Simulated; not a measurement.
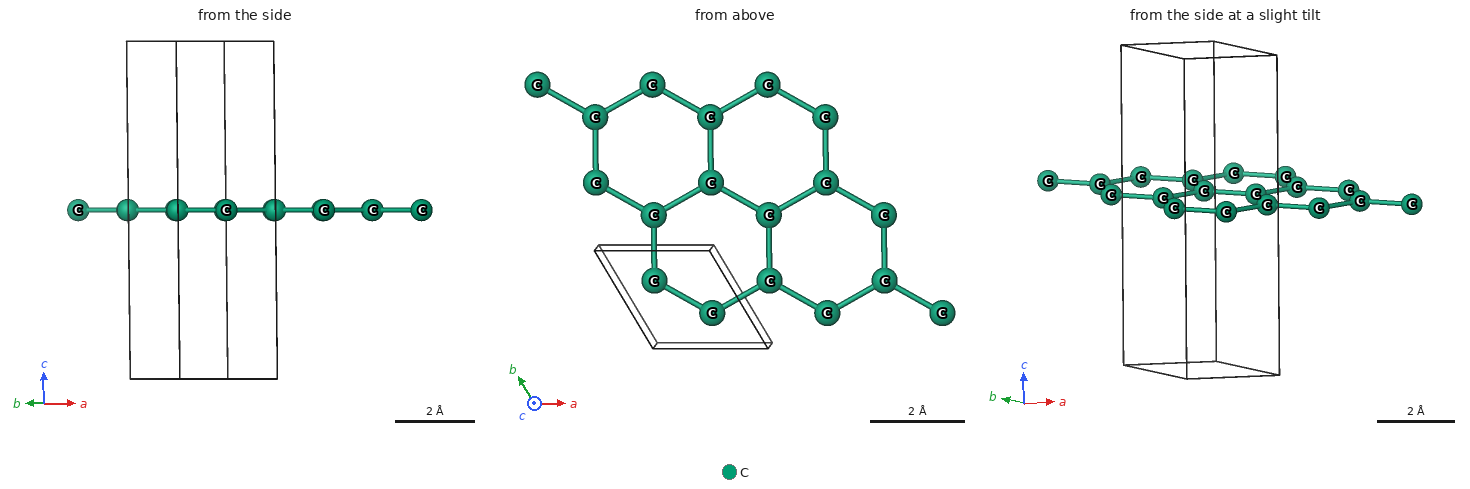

A ball-and-stick picture of a periodic sheet, seen from the side, from above and from the side at a slight tilt. The surface normal points up in side views; the box is the simulation cell. 3×3 cells are drawn in the plane, with atoms at the edges repeated.

The cell holds 2 C.

Q: What is the slab's thickness, atom centre to atom centre?

A: About 0.0 Å from the lowest to the highest atom, with about 9 Å of vacuum to the next image.

Q: Describe the bonded network.

A: Each C atom is coordinated by three C in a trigonal planar arrangement at about 1.4 Å. The bonds build C layers parallel to the surface.

The structure comes from a structure listed in the Materials Project. The cell was then strained or its atoms displaced on purpose. The atoms were relaxed in a fixed cell with DFT r2SCAN, scalar-relativistic, plane waves, PAW.

Timing: the r2SCAN relaxation behind this (2 atoms in its input) took 57 s of wall time on one thread of AMD EPYC 9R45 (Zen 5), with a peak memory of 0.77 GiB. The host was shared, and the program was a development build.
